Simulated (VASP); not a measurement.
# Band structure of Bi₂Se₃

Bi₂Se₃, trigonal, space group R3̄m (No. 166), a = 4.143 Å and c = 28.636 Å. These bands were calculated in VASP with the LDA functional (8 × 8 × 8 k-points). Zero is the top of the valence band.

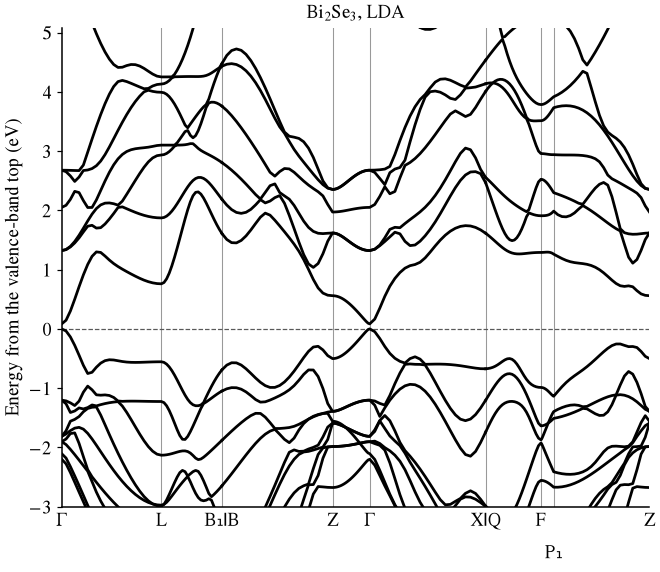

Both band edges lie at Γ on this path. The smallest gap on the path, 0.08 eV, is a vertical one to within 0.01 eV. No spin–orbit coupling is included, which for Bi changes the bands noticeably.

| point | highest filled (eV) | lowest empty (eV) | difference (eV) |
| --- | --- | --- | --- |
| Γ | 0.00 | 0.08 | 0.08 |
| L | −0.56 | 0.76 | 1.32 |
| B₁ | −0.69 | 1.61 | 2.30 |
| B | −0.69 | 1.61 | 2.30 |
| Z | −0.50 | 0.56 | 1.06 |
| X | −0.67 | 1.61 | 2.29 |
| Q | −0.67 | 1.61 | 2.29 |
| F | −0.99 | 1.29 | 2.28 |
| P₁ | −1.14 | 1.26 | 2.40 |

Cost of the run (VASP, SCF and bands, LDA, Bi2Se3, 5 atoms, k-mesh 8×8×8, cutoff 400 eV): 14 min of wall time on 4 MPI ranks of Intel Xeon Platinum 8259CL at 2.50GHz (Skylake/Cascade Lake), shared host.
